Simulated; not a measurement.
Cu2S (charge +1): single-point calculation

- system: Cu2S, charge +1, multiplicity 2
- method: ROKS PBEsol-d3bjatm/pcseg-2

The geometry comes from this level: PBE0-D4/def2-TZVP. Figures and captions count atoms from 1; the log counts them from 0 in places.

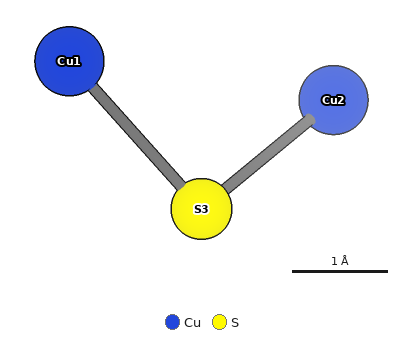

The input geometry (ball-and-stick view, seen at a tilt; atoms are numbered from 1 in the order of the input). Sticks mark near contacts. Bond lengths as drawn: Cu–S 2.13 Å.

**Input**
```yaml
crystal:
  periodic: [false, false, false]
  atoms:
    - {symbol: Cu, position_ang: [0.271357, 0.905318, -1.384661]}
    - {symbol: Cu, position_ang: [0.629049, -0.674041, 1.400178]}
    - {symbol: S, position_ang: [-0.900406, -0.231266, -0.015507]}
basis:
  gaussian: {orbitals: pcseg-2}
total_charge: 1
magnetization: {spin_polarized: false, initial_magnetization: 1}
hamiltonian: {xc: {name: PBEsol}, dispersion: d3bjatm}
scf: {lower_state_search: full}
output: {forces: true}
```

Hardware: 4 threads of Arm Neoverse V1, 23 GiB of memory available, shared host.

Launch command:
```bash
dft run in.yaml --threads 4 --pin off --events-out ev --progress --plain --max-ram 3916MiB
```

**What the program printed**
```
Functional definition: PBEsol
  name "PBEsol"
  cite "Perdew et al., Phys. Rev. Lett. 100, 136406 (2008) doi:10.1103/PhysRevLett.100.136406"
  cite "Perdew, Burke & Ernzerhof, Phys. Rev. Lett. 77, 3865 (1996) doi:10.1103/PhysRevLett.77.3865"
  parent pbesol
  exchange = pbesol_x
  correlation = pbesol_c
1144 factors; their error is unknown
mean field evaluation 1: about -99979.8616 eV, gradient 1.7e2 eV
mean field evaluation 2: about -98701.8811 eV, gradient 8.2e2 eV
mean field evaluation 4: about -99968.7412 eV, gradient 1.4e2 eV
mean field evaluation 8: about -100007.0744 eV, gradient 5.5e0 eV
mean field evaluation 16: about -100007.0993 eV, gradient 2.8e-3 eV
mean field evaluation 32: about -99996.1115 eV, gradient 3.1e1 eV
mean field evaluation 64: about -100004.7626 eV, gradient 4.5e1 eV
mean field evaluation 96: about -100007.1109 eV, gradient 6.2e-1 eV
mean field evaluation 128: about -100006.2482 eV, gradient 1.2e-3 eV
mean field evaluation 160: about -100005.2039 eV, gradient 4.6e0 eV
mean field evaluation 192: about -100006.9455 eV, gradient 9.9e0 eV
mean field evaluation 224: about -99976.8387 eV, gradient 3.9e1 eV
mean field evaluation 256: about -99967.5906 eV, gradient 1.8e2 eV
mean field evaluation 288: about -99983.9201 eV, gradient 3.8e1 eV
mean field -100007.09929736 eV, -3675.1931119315 hartree, gradient 6.4e-6 eV, S^2 0.750000; 24 other end points of the search recorded, 0 dependent functions left out
the calculation of the forces begins
reference -100007.09933697 eV, -3675.1931133870 hartree; 37, 36 occupied and 109, 110 virtual orbitals, 1144 factors
Total energy: -100007.14073384 eV, -3675.1946346939 hartree
Atom 0 at     0.271357     0.905318    -1.384661 Å, force    -0.338288    -0.386314     0.492011 eV/Å
Atom 1 at     0.629049    -0.674041     1.400178 Å, force    -0.466458     0.179614    -0.505873 eV/Å
Atom 2 at    -0.900406    -0.231266    -0.015507 Å, force     0.804746     0.206700     0.013862 eV/Å
Dipole moment:     0.569533     0.146285     0.009810 e Å
```

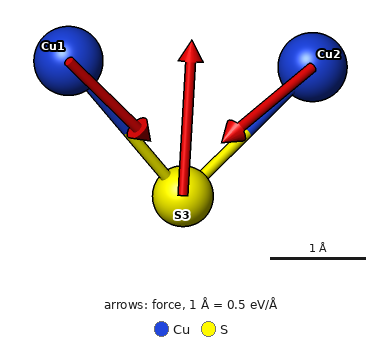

Forces on the atoms as red arrows (ball-and-stick view, seen at a tilt; atoms are numbered from 1 in the order of the input). The largest act on S3 (0.83 eV/Å); Cu1, Cu2 (0.71 eV/Å). The geometry is not a stationary point of this energy.

**Key numbers**

```tsv
quantity	value
outcome	converged
total energy	−100007.1407 eV
mean-field energy	−100007.0993 eV
dispersion energy	−0.0414 eV
⟨S²⟩	0.750
SCF solution under orbital rotations	stable
largest force (length of the vector)	0.831 eV/Å
wall time	20 s (CPU time 75 s)
peak memory	0.37 GiB
```
